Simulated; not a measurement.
## Al2Cu: geometry relaxation (part 1 of 2)

The run: geometry relaxation of Al2Cu (slab, 12 atoms in the cell). Method and program: DFT r2SCAN, scalar-relativistic, plane waves, PAW, no spin polarisation.

The structure derives from a Materials Project entry. It belongs to a series of runs on one base structure; here: (0 0 1) slab, atoms relaxed. Figures and captions count atoms from 1; the log counts them from 0 in places.

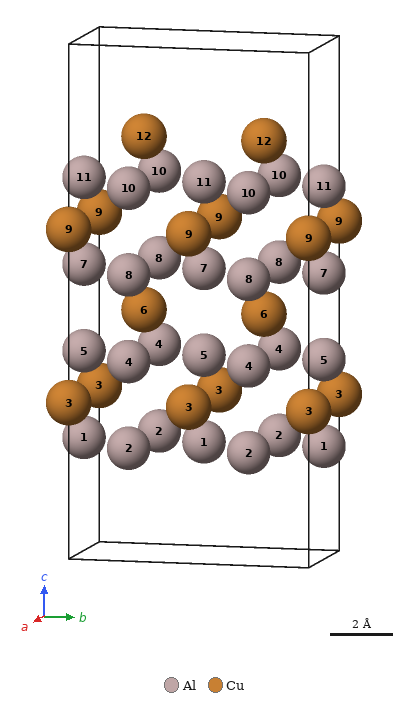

Fig. 1: The structure as given in the input (spheres-only view of the 1 × 2 repeat of the cell, with the vacuum cut short, seen slightly off an axis; atoms are numbered from 1 in the order of the input). An atom can appear more than once, as a periodic image.

Key numbers:

- outcome: converged
- electrons treated: 100
- free energy: −30847.2062 eV
- work function, top face: 3.86 eV
- work function, bottom face: 4.16 eV
- Fermi energy: 2.155 eV
- gap on the k-point mesh: none (metallic)
- final volume: 411.58 Å³
- work function (upper face): 3.86 eV
- largest force (length of the vector) at the end: 0.007 eV/Å
- hardware: 2 threads of Arm Neoverse V1, 24 GiB of memory available, shared host
- wall time: 4.1 min (CPU time 8.2 min)
- peak memory: 1.5 GiB

Warnings of the run: the exchange-correlation potential is rough where the density is thin.

Input file:
```yaml
crystal:
  lattice:
    - [4.0547150356, 0.0, 0.0]
    - [0.0, 4.0547150356, 0.0]
    - [0.0, 0.0, 25.0344563009]
  atoms:
    - { symbol: Al, position: [0.5, 0.0, 0.2995870935] }
    - { symbol: Al, position: [0.0, 0.5, 0.2995870935] }
    - { symbol: Cu, position: [0.0, 0.0, 0.3568479239] }
    - { symbol: Al, position: [0.0, 0.5, 0.4141087543] }
    - { symbol: Al, position: [0.5, 0.0, 0.4141087543] }
    - { symbol: Cu, position: [0.5, 0.5, 0.4713695848] }
    - { symbol: Al, position: [0.5, 0.0, 0.5286304152] }
    - { symbol: Al, position: [0.0, 0.5, 0.5286304152] }
    - { symbol: Cu, position: [0.0, 0.0, 0.5858912457] }
    - { symbol: Al, position: [0.0, 0.5, 0.6431520761] }
    - { symbol: Al, position: [0.5, 0.0, 0.6431520761] }
    - { symbol: Cu, position: [0.5, 0.5, 0.7004129065] }
basis:
  ecutwfc: 500
kpoints:
  mp_grid: { grid: [9, 9, 1] }
hamiltonian:
  xc: r2scan
scf:
  occupations: { method: gaussian, width: 0.1 }
output:
  forces: true
  eigenvalues: true
  write_density: true
  write_potential: true
  elf: true
  volumetric_format: npy
relax:
  adjacent_minimum: "off"
  f_tol: 0.02
  max_steps: 60
efield:
  axis: 3
  dipole_correction: true
  ramp_width: 0.04
```

Launch command:
```bash
dft run input.yaml --threads 2 --pin off --max-ram 5120MiB --backend cpu --events-out ev --progress --plain --runs-dir out
```

Log:
```
Engine: dft, aarch64-unknown-linux-gnu
Pseudopotentials: kind: paw
Pseudopotential: Al, paw, valence charge 3, recommended cutoff 500 eV (meta_gga), Al.paw
Pseudopotential: Cu, paw, valence charge 19, recommended cutoff 500 eV (meta_gga), Cu.paw
Functional definition: r2SCAN
  parameter k0 = 0.174
  parameter k1 = 0.065
  parameter a1 = 4.9479
  exchange = r2scan_x(k0 = k0, k1 = k1, a1 = a1)
  correlation = r2scan_c
Crystal: 12 atoms, lattice volume = 411.584 Å³
Basis set: ecut = 500 eV, 10547 PW (Γ), exchange–correlation on 120×120×768 points (64 copies of the dense FFT grid, shifted against one another)
Bands: 62, of which v1, the nominal top of the filled ones, is band 50 counted from 1 (49 counted from 0)
Symmetry: 8 space group operations
Space group: P4mm (ITA 99), of the structure as read, at distance tolerance 7.4e-5 Å
k-points: 15 of 81
Non-local potential: Al, projectors of the file, l = 0: 2, l = 1: 2, l = 2: 1
Non-local potential: Cu, projectors of the file, l = 0: 3, l = 1: 2, l = 2: 3, l = 3: 1
PAW form: soft (Blöchl's): semilocal exchange-correlation on the pseudo side does not see the compensation charge
PAW frozen core: Al, regenerated for the run's functional (the file was generated under x = pbe(κ = 0.804, μ = 0.2195149727645171), c = pbe(β = 0.06672455060314922))
PAW frozen core: Cu, regenerated for the run's functional (the file was generated under x = pbe(κ = 0.804, μ = 0.2195149727645171), c = pbe(β = 0.06672455060314922))
PAW one-centre angular grid: Al, 302 points (default); XC on 160 Gauss nodes
PAW one-centre angular grid: Cu, 590 points (default); XC on 160 Gauss nodes
Initial density: superposition of atomic densities (neutral atoms: chi_scale 0, normalization atom), corrected by the library's trained network
Initial wavefunctions: pseudopotential atomic-orbital guess
Functional: x = r2scan, c = r2scan; τ floored in thin density (d = 2e-4 eV/Å³)
SCF iter   1: F=—  HF=-30847.193225 eV  |F-HF|=—  |Δ(HF+E_count)|=         —  Δρ=1.67e-2  dr2=1.72e0  dr2_τ=4.04e-2  ethr=1.77e-3  p=0.029 e·Å  D=1.27e-2 V/Å  ΔV_dip=-0.32 eV  dr2_dipole=5.22e-1  V_vac-E_F(+/−)=4.16/4.48 eV  ⟨swp⟩=10.0  Hψ=4493  notcnv=0  defer=8
efield: sawtooth ramp at fractional position 0.9800 (placed from the atoms, in the widest stretch of the axis that holds none; the zero of the levels goes with the place), width 0.0400; the density the first Hamiltonian is built on has a dipole p = 0.029 e·Å; the dipole correction subtracts the counter field D = 1.27e-2 V/Å, which shifts the + side's vacuum level by -0.32 eV against the − side's; the planar-averaged density in the ramp window peaks in size at 1.8e-5 e/Å³
preconditioner: auto → LDOS  [metal: Δε(μ)=0.021 eV  Ē_g=7.102 eV  σ=0.100 eV  W_gap=0.12  n_scr=60 (ndim 8)  ℏωp=15.1 eV  f_vac=0.470  D(μ)=6.13/eV (n_scr^D=32)  β→1.0]
SCF iter   2: F=—  HF=-30847.688448 eV  |F-HF|=—  |Δ(HF+E_count)|=   4.95e-1  Δρ=3.55e-2  dr2=3.04e0  dr2_τ=1.37e-2  ethr=1.72e-3  p=0.045 e·Å  D=1.99e-2 V/Å  ΔV_dip=-0.50 eV  dr2_dipole=1.96e-2  V_vac-E_F(+/−)=3.75/4.25 eV  ⟨swp⟩=3.0  Hψ=1916  notcnv=0  defer=78
SCF iter   3: F=—  HF=-30847.261894 eV  |F-HF|=—  |Δ(HF+E_count)|=   4.27e-1  Δρ=1.65e-2  dr2=6.74e-1  dr2_τ=1.55e-2  ethr=1.72e-3  p=0.040 e·Å  D=1.78e-2 V/Å  ΔV_dip=-0.45 eV  dr2_dipole=2.46e-2  V_vac-E_F(+/−)=3.82/4.26 eV  ⟨swp⟩=2.0  Hψ=1463  notcnv=0  defer=85
SCF iter   4: F=—  HF=-30847.169046 eV  |F-HF|=—  |Δ(HF+E_count)|=   9.28e-2  Δρ=5.82e-3  dr2=8.92e-2  dr2_τ=4.09e-4  ethr=6.74e-4  p=0.034 e·Å  D=1.51e-2 V/Å  ΔV_dip=-0.38 eV  dr2_dipole=1.17e-3  V_vac-E_F(+/−)=3.81/4.19 eV  ⟨swp⟩=2.0  Hψ=1365  notcnv=0  defer=85
SCF iter   5: F=—  HF=-30847.153887 eV  |F-HF|=—  |Δ(HF+E_count)|=   1.52e-2  Δρ=1.89e-3  dr2=8.99e-3  dr2_τ=5.88e-5  ethr=8.92e-5  p=0.037 e·Å  D=1.63e-2 V/Å  ΔV_dip=-0.41 eV  dr2_dipole=2.48e-4  V_vac-E_F(+/−)=3.78/4.19 eV  ⟨swp⟩=2.0  Hψ=1594  notcnv=0  defer=86
SCF iter   6: F=—  HF=-30847.154000 eV  |F-HF|=—  |Δ(HF+E_count)|=   1.12e-4  Δρ=8.41e-4  dr2=1.85e-3  dr2_τ=9.14e-6  ethr=8.99e-6  p=0.037 e·Å  D=1.62e-2 V/Å  ΔV_dip=-0.41 eV  dr2_dipole=2.42e-6  V_vac-E_F(+/−)=3.79/4.19 eV  ⟨swp⟩=2.8  Hψ=1565  notcnv=0  defer=86
SCF iter   7: F=—  HF=-30847.154064 eV  |F-HF|=—  |Δ(HF+E_count)|=   6.42e-5  Δρ=4.90e-4  dr2=6.65e-4  dr2_τ=4.26e-6  ethr=1.85e-6  p=0.037 e·Å  D=1.62e-2 V/Å  ΔV_dip=-0.41 eV  dr2_dipole=1.80e-5  V_vac-E_F(+/−)=3.79/4.20 eV  ⟨swp⟩=2.0  Hψ=1387  notcnv=0  defer=86
SCF iter   8: F=—  HF=-30847.153955 eV  |F-HF|=—  |Δ(HF+E_count)|=   1.09e-4  Δρ=7.89e-5  dr2=2.17e-5  dr2_τ=1.89e-7  ethr=6.65e-7  p=0.037 e·Å  D=1.64e-2 V/Å  ΔV_dip=-0.41 eV  dr2_dipole=7.33e-7  V_vac-E_F(+/−)=3.79/4.20 eV  ⟨swp⟩=2.1  Hψ=1256  notcnv=0  defer=86
SCF iter   9: F=-30847.153954 eV  HF=-30847.153960 eV  |F-HF|=5.85e-6  |Δ(HF+E_count)|=   5.02e-6  Δρ=5.70e-5  dr2=9.65e-6  dr2_τ=5.92e-8  ethr=1.00e-8  p=0.037 e·Å  D=1.65e-2 V/Å  ΔV_dip=-0.41 eV  dr2_dipole=2.62e-7  V_vac-E_F(+/−)=3.79/4.20 eV  ⟨swp⟩=23.7  Hψ=10471  notcnv=0
SCF 1 converged in 9 iterations: F = -30847.153954 eV  dr2 = 9.65e-6
  greatest PAW one-centre occupation: 1.000 electrons in one spin orbital (limit 2), on the Cu atom at site 11 (counted from 0), in its partial waves of l = 0
relax step   1: F+E_penalty+E_count = -30847.15395420 eV  Δ(F+E_penalty+E_count) = +0.000e0 eV  max|allowed force component| = 5.751e-1 eV/Å  Δτ_max = 0.0000 Å  (9 SCF iters, dr2 threshold 1.00e-5 eV, accepted)
Initial density: handed on by an earlier stage of this run
Initial wavefunctions: those handed on with the density
iter 1 solved again at ethr=1.23e-4 eV; its pass at ethr=3.10e-3 eV (dr2=1.23e-1 eV) is discarded
SCF iter   1: F=—  HF=-30846.998426 eV  |F-HF|=—  |Δ(HF+E_count)|=         —  Δρ=4.43e-3  dr2=1.18e-1  dr2_τ=3.40e-1  ethr=1.23e-4  p=0.037 e·Å  D=1.65e-2 V/Å  ΔV_dip=-0.41 eV  dr2_dipole=1.49e-2  V_vac-E_F(+/−)=3.78/4.19 eV  ⟨swp⟩=1.9  Hψ=2931  notcnv=0  defer=78
efield: sawtooth ramp at fractional position 0.9800 (handed on by an earlier solve), width 0.0400; the density the first Hamiltonian is built on has a dipole p = 0.037 e·Å; the dipole correction subtracts the counter field D = 1.65e-2 V/Å, which shifts the + side's vacuum level by -0.41 eV against the − side's; the planar-averaged density in the ramp window peaks in size at 1.8e-6 e/Å³
preconditioner: auto → LDOS  [metal: Δε(μ)=0.056 eV  Ē_g=6.891 eV  σ=0.100 eV  W_gap=0.30  n_scr=60 (ndim 8)  ℏωp=15.1 eV  f_vac=0.474  D(μ)=4.50/eV (n_scr^D=10)  β→1.0]
SCF iter   2: F=—  HF=-30847.201971 eV  |F-HF|=—  |Δ(HF+E_count)|=   2.04e-1  Δρ=4.78e-3  dr2=7.28e-2  dr2_τ=3.63e-4  ethr=1.18e-4  p=0.039 e·Å  D=1.70e-2 V/Å  ΔV_dip=-0.43 eV  dr2_dipole=8.67e-3  V_vac-E_F(+/−)=3.74/4.17 eV  ⟨swp⟩=2.1  Hψ=1645  notcnv=0  defer=78
SCF iter   3: F=—  HF=-30847.193378 eV  |F-HF|=—  |Δ(HF+E_count)|=   8.59e-3  Δρ=1.21e-3  dr2=7.93e-3  dr2_τ=7.59e-5  ethr=7.28e-5  p=0.039 e·Å  D=1.69e-2 V/Å  ΔV_dip=-0.42 eV  dr2_dipole=3.06e-3  V_vac-E_F(+/−)=3.76/4.18 eV  ⟨swp⟩=2.0  Hψ=1549  notcnv=0  defer=82
SCF iter   4: F=—  HF=-30847.192957 eV  |F-HF|=—  |Δ(HF+E_count)|=   4.21e-4  Δρ=4.76e-4  dr2=2.46e-3  dr2_τ=9.20e-6  ethr=7.93e-6  p=0.037 e·Å  D=1.61e-2 V/Å  ΔV_dip=-0.40 eV  dr2_dipole=1.36e-3  V_vac-E_F(+/−)=3.78/4.19 eV  ⟨swp⟩=2.1  Hψ=1264  notcnv=0  defer=82
SCF iter   5: F=—  HF=-30847.193397 eV  |F-HF|=—  |Δ(HF+E_count)|=   4.40e-4  Δρ=8.00e-4  dr2=2.00e-3  dr2_τ=6.98e-6  ethr=2.46e-6  p=0.035 e·Å  D=1.53e-2 V/Å  ΔV_dip=-0.38 eV  dr2_dipole=3.29e-4  V_vac-E_F(+/−)=3.80/4.19 eV  ⟨swp⟩=2.1  Hψ=1352  notcnv=0  defer=82
SCF iter   6: F=—  HF=-30847.193201 eV  |F-HF|=—  |Δ(HF+E_count)|=   1.96e-4  Δρ=1.98e-4  dr2=2.92e-4  dr2_τ=1.15e-6  ethr=2.00e-6  p=0.035 e·Å  D=1.52e-2 V/Å  ΔV_dip=-0.38 eV  dr2_dipole=1.00e-4  V_vac-E_F(+/−)=3.81/4.19 eV  ⟨swp⟩=2.1  Hψ=1291  notcnv=0  defer=82
SCF iter   7: F=—  HF=-30847.193198 eV  |F-HF|=—  |Δ(HF+E_count)|=   3.84e-6  Δρ=9.92e-5  dr2=2.84e-5  dr2_τ=1.24e-7  ethr=2.92e-7  p=0.034 e·Å  D=1.49e-2 V/Å  ΔV_dip=-0.37 eV  dr2_dipole=6.84e-7  V_vac-E_F(+/−)=3.81/4.19 eV  ⟨swp⟩=2.0  Hψ=1275  notcnv=0  defer=82
SCF iter   8: F=-30847.193194 eV  HF=-30847.193194 eV  |F-HF|=1.55e-7  |Δ(HF+E_count)|=   3.92e-6  Δρ=2.26e-5  dr2=2.23e-6  dr2_τ=2.48e-8  ethr=2.07e-8  p=0.034 e·Å  D=1.49e-2 V/Å  ΔV_dip=-0.37 eV  dr2_dipole=1.13e-7  V_vac-E_F(+/−)=3.82/4.19 eV  ⟨swp⟩=21.1  Hψ=10045  notcnv=0
SCF 2 converged in 8 iterations: F = -30847.193194 eV  dr2 = 2.23e-6
relax step   2: F+E_penalty+E_count = -30847.19319384 eV  Δ(F+E_penalty+E_count) = -3.924e-2 eV  max|allowed force component| = 2.881e-1 eV/Å  Δτ_max = 0.0703 Å  (8 SCF iters, dr2 threshold 2.07e-5 eV, accepted)
SCF iter   1: F=—  HF=-30847.053756 eV  |F-HF|=—  |Δ(HF+E_count)|=         —  Δρ=3.67e-3  dr2=5.48e-2  dr2_τ=2.43e-1  ethr=5.99e-4  p=0.034 e·Å  D=1.49e-2 V/Å  ΔV_dip=-0.37 eV  dr2_dipole=2.42e-3  V_vac-E_F(+/−)=3.81/4.18 eV  ⟨swp⟩=3.1  Hψ=1869  notcnv=0  defer=82
efield: sawtooth ramp at fractional position 0.9800 (handed on by an earlier solve), width 0.0400; the density the first Hamiltonian is built on has a dipole p = 0.034 e·Å; the dipole correction subtracts the counter field D = 1.49e-2 V/Å, which shifts the + side's vacuum level by -0.37 eV against the − side's; the planar-averaged density in the ramp window peaks in size at 2.6e-6 e/Å³
preconditioner: auto → LDOS  [metal: Δε(μ)=0.063 eV  Ē_g=6.930 eV  σ=0.100 eV  W_gap=0.34  n_scr=60 (ndim 8)  ℏωp=15.1 eV  f_vac=0.476  D(μ)=4.98/eV (n_scr^D=10)  β→1.0]
SCF iter   2: F=—  HF=-30847.210454 eV  |F-HF|=—  |Δ(HF+E_count)|=   1.57e-1  Δρ=3.53e-3  dr2=4.31e-2  dr2_τ=1.99e-4  ethr=5.48e-5  p=0.033 e·Å  D=1.46e-2 V/Å  ΔV_dip=-0.37 eV  dr2_dipole=9.37e-3  V_vac-E_F(+/−)=3.80/4.17 eV  ⟨swp⟩=2.2  Hψ=1929  notcnv=0  defer=83
SCF iter   3: F=—  HF=-30847.208711 eV  |F-HF|=—  |Δ(HF+E_count)|=   1.74e-3  Δρ=2.12e-3  dr2=1.33e-2  dr2_τ=7.51e-5  ethr=4.31e-5  p=0.033 e·Å  D=1.43e-2 V/Å  ΔV_dip=-0.36 eV  dr2_dipole=1.86e-3  V_vac-E_F(+/−)=3.81/4.17 eV  ⟨swp⟩=2.0  Hψ=1636  notcnv=0  defer=83
SCF iter   4: F=—  HF=-30847.205881 eV  |F-HF|=—  |Δ(HF+E_count)|=   2.83e-3  Δρ=3.48e-4  dr2=2.54e-3  dr2_τ=5.17e-6  ethr=1.33e-5  p=0.031 e·Å  D=1.35e-2 V/Å  ΔV_dip=-0.34 eV  dr2_dipole=1.50e-3  V_vac-E_F(+/−)=3.83/4.17 eV  ⟨swp⟩=2.1  Hψ=1603  notcnv=0  defer=81
SCF iter   5: F=—  HF=-30847.206269 eV  |F-HF|=—  |Δ(HF+E_count)|=   3.87e-4  Δρ=8.16e-4  dr2=2.39e-3  dr2_τ=7.75e-6  ethr=2.54e-6  p=0.029 e·Å  D=1.27e-2 V/Å  ΔV_dip=-0.32 eV  dr2_dipole=5.13e-4  V_vac-E_F(+/−)=3.85/4.17 eV  ⟨swp⟩=2.0  Hψ=1281  notcnv=0  defer=81
SCF iter   6: F=—  HF=-30847.206007 eV  |F-HF|=—  |Δ(HF+E_count)|=   2.62e-4  Δρ=1.25e-4  dr2=2.61e-4  dr2_τ=8.78e-7  ethr=2.39e-6  p=0.029 e·Å  D=1.26e-2 V/Å  ΔV_dip=-0.32 eV  dr2_dipole=1.42e-4  V_vac-E_F(+/−)=3.85/4.17 eV  ⟨swp⟩=2.0  Hψ=1178  notcnv=0  defer=81
SCF iter   7: F=—  HF=-30847.205997 eV  |F-HF|=—  |Δ(HF+E_count)|=   9.80e-6  Δρ=5.99e-5  dr2=1.06e-5  dr2_τ=8.82e-8  ethr=2.61e-7  p=0.028 e·Å  D=1.22e-2 V/Å  ΔV_dip=-0.31 eV  dr2_dipole=7.31e-9  V_vac-E_F(+/−)=3.86/4.17 eV  ⟨swp⟩=2.1  Hψ=1256  notcnv=0  defer=81
SCF iter   8: F=-30847.205996 eV  HF=-30847.205997 eV  |F-HF|=1.80e-6  |Δ(HF+E_count)|=   4.71e-7  Δρ=3.09e-5  dr2=2.51e-6  dr2_τ=2.11e-8  ethr=5.19e-9  p=0.028 e·Å  D=1.22e-2 V/Å  ΔV_dip=-0.30 eV  dr2_dipole=2.10e-7  V_vac-E_F(+/−)=3.86/4.17 eV  ⟨swp⟩=21.8  Hψ=10036  notcnv=0
SCF 3 converged in 8 iterations: F = -30847.205996 eV  dr2 = 2.51e-6
relax step   3: F+E_penalty+E_count = -30847.20599553 eV  Δ(F+E_penalty+E_count) = -1.280e-2 eV  max|allowed force component| = 3.155e-2 eV/Å  Δτ_max = 0.0560 Å  (8 SCF iters, dr2 threshold 5.19e-6 eV, accepted)
SCF iter   1: F=—  HF=-30847.204559 eV  |F-HF|=—  |Δ(HF+E_count)|=         —  Δρ=3.07e-4  dr2=2.78e-4  dr2_τ=2.04e-3  ethr=5.65e-6  p=0.028 e·Å  D=1.22e-2 V/Å  ΔV_dip=-0.30 eV  dr2_dipole=2.68e-5  V_vac-E_F(+/−)=3.86/4.17 eV  ⟨swp⟩=2.0  Hψ=1760  notcnv=0  defer=28
efield: sawtooth ramp at fractional position 0.9800 (handed on by an earlier solve), width 0.0400; the density the first Hamiltonian is built on has a dipole p = 0.028 e·Å; the dipole correction subtracts the counter field D = 1.22e-2 V/Å, which shifts the + side's vacuum level by -0.30 eV against the − side's; the planar-averaged density in the ramp window peaks in size at 2.5e-6 e/Å³
preconditioner: auto → LDOS  [metal: Δε(μ)=0.063 eV  Ē_g=6.939 eV  σ=0.100 eV  W_gap=0.34  n_scr=60 (ndim 8)  ℏωp=15.1 eV  f_vac=0.476  D(μ)=5.29/eV (n_scr^D=12)  β→1.0]
SCF iter   2: F=—  HF=-30847.206147 eV  |F-HF|=—  |Δ(HF+E_count)|=   1.59e-3  Δρ=2.76e-4  dr2=2.29e-4  dr2_τ=1.13e-6  ethr=2.78e-7  p=0.027 e·Å  D=1.19e-2 V/Å  ΔV_dip=-0.30 eV  dr2_dipole=2.53e-5  V_vac-E_F(+/−)=3.86/4.16 eV  ⟨swp⟩=2.4  Hψ=1837  notcnv=0  defer=39
SCF iter   3: F=—  HF=-30847.206133 eV  |F-HF|=—  |Δ(HF+E_count)|=   1.38e-5  Δρ=2.20e-4  dr2=1.30e-4  dr2_τ=5.59e-7  ethr=2.29e-7  p=0.027 e·Å  D=1.21e-2 V/Å  ΔV_dip=-0.30 eV  dr2_dipole=2.65e-6  V_vac-E_F(+/−)=3.86/4.16 eV  ⟨swp⟩=2.0  Hψ=1591  notcnv=0  defer=39
SCF iter   4: F=—  HF=-30847.206122 eV  |F-HF|=—  |Δ(HF+E_count)|=   1.10e-5  Δρ=2.60e-5  dr2=8.19e-6  dr2_τ=1.08e-7  ethr=1.30e-7  p=0.028 e·Å  D=1.21e-2 V/Å  ΔV_dip=-0.30 eV  dr2_dipole=3.86e-6  V_vac-E_F(+/−)=3.86/4.16 eV  ⟨swp⟩=2.0  Hψ=1237  notcnv=0  defer=39
SCF iter   5: F=—  HF=-30847.206173 eV  |F-HF|=—  |Δ(HF+E_count)|=   5.06e-5  Δρ=4.59e-5  dr2=7.85e-6  dr2_τ=2.47e-8  ethr=8.19e-9  p=0.028 e·Å  D=1.21e-2 V/Å  ΔV_dip=-0.30 eV  dr2_dipole=1.40e-6  V_vac-E_F(+/−)=3.86/4.16 eV  ⟨swp⟩=3.1  Hψ=1830  notcnv=0  defer=39
SCF iter   6: F=—  HF=-30847.206172 eV  |F-HF|=—  |Δ(HF+E_count)|=   6.03e-7  Δρ=8.58e-6  dr2=1.08e-6  dr2_τ=2.49e-9  ethr=7.85e-9  p=0.028 e·Å  D=1.21e-2 V/Å  ΔV_dip=-0.30 eV  dr2_dipole=4.88e-7  V_vac-E_F(+/−)=3.86/4.16 eV  ⟨swp⟩=2.0  Hψ=1168  notcnv=0  defer=39
SCF iter   7: F=—  HF=-30847.206172 eV  |F-HF|=—  |Δ(HF+E_count)|=   6.99e-8  Δρ=7.37e-6  dr2=2.27e-7  dr2_τ=9.13e-10  ethr=1.08e-9  p=0.028 e·Å  D=1.22e-2 V/Å  ΔV_dip=-0.30 eV  dr2_dipole=4.69e-8  V_vac-E_F(+/−)=3.86/4.16 eV  ⟨swp⟩=2.1  Hψ=1165  notcnv=0  defer=39
SCF iter   8: F=-30847.206172 eV  HF=-30847.206172 eV  |F-HF|=1.56e-8  |Δ(HF+E_count)|=   1.84e-8  Δρ=2.50e-6  dr2=1.89e-8  dr2_τ=1.78e-10  ethr=1.00e-10  p=0.028 e·Å  D=1.22e-2 V/Å  ΔV_dip=-0.30 eV  dr2_dipole=2.88e-9  V_vac-E_F(+/−)=3.86/4.16 eV  ⟨swp⟩=15.9  Hψ=6978  notcnv=0
SCF 4 converged in 8 iterations: F = -30847.206172 eV  dr2 = 1.89e-8
relax step   4: F+E_penalty+E_count = -30847.20617235 eV  Δ(F+E_penalty+E_count) = -1.768e-4 eV  max|allowed force component| = 6.650e-3 eV/Å  Δτ_max = 0.0033 Å  (8 SCF iters, accepted)
iter 1 solved again at ethr=1.90e-11 eV; its pass at ethr=3.10e-3 eV (dr2=1.90e-8 eV) is discarded
SCF iter   1: F=—  HF=-30847.206172 eV  |F-HF|=—  |Δ(HF+E_count)|=         —  Δρ=2.50e-6  dr2=1.89e-8  dr2_τ=1.78e-10  ethr=1.90e-11  p=0.028 e·Å  D=1.22e-2 V/Å  ΔV_dip=-0.30 eV  dr2_dipole=2.88e-9  V_vac-E_F(+/−)=3.86/4.16 eV  ⟨swp⟩=1.0  Hψ=2586  notcnv=0
efield: sawtooth ramp at fractional position 0.9800 (kept from the solve that this one continues, or follows in the run), width 0.0400; the density the first Hamiltonian is built on has a dipole p = 0.028 e·Å; the dipole correction subtracts the counter field D = 1.22e-2 V/Å, which shifts the + side's vacuum level by -0.30 eV against the − side's; the planar-averaged density in the ramp window peaks in size at 2.4e-6 e/Å³
preconditioner: auto → LDOS  [metal: Δε(μ)=0.062 eV  Ē_g=6.938 eV  σ=0.100 eV  W_gap=0.34  n_scr=60 (ndim 8)  ℏωp=15.1 eV  f_vac=0.476  D(μ)=5.28/eV (n_scr^D=12)  β→1.0]
SCF iter   2: F=-30847.206172 eV  HF=-30847.206172 eV  |F-HF|=1.16e-7  |Δ(HF+E_count)|=   1.90e-8  Δρ=6.20e-6  dr2=9.76e-8  dr2_τ=4.12e-10  ethr=1.89e-11  p=0.028 e·Å  D=1.22e-2 V/Å  ΔV_dip=-0.30 eV  dr2_dipole=2.47e-15  V_vac-E_F(+/−)=3.86/4.16 eV  ⟨swp⟩=12.1  Hψ=7010  notcnv=0
SCF 5 converged in 2 iterations: F = -30847.206172 eV  dr2 = 9.76e-8
```

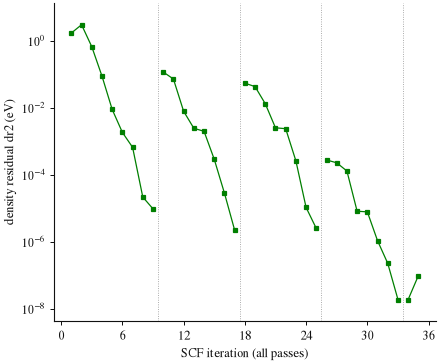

Fig. 2: Convergence of the self-consistent field: density residual dr2 against the SCF iteration. Dotted lines part the SCF passes that the log prints in full.
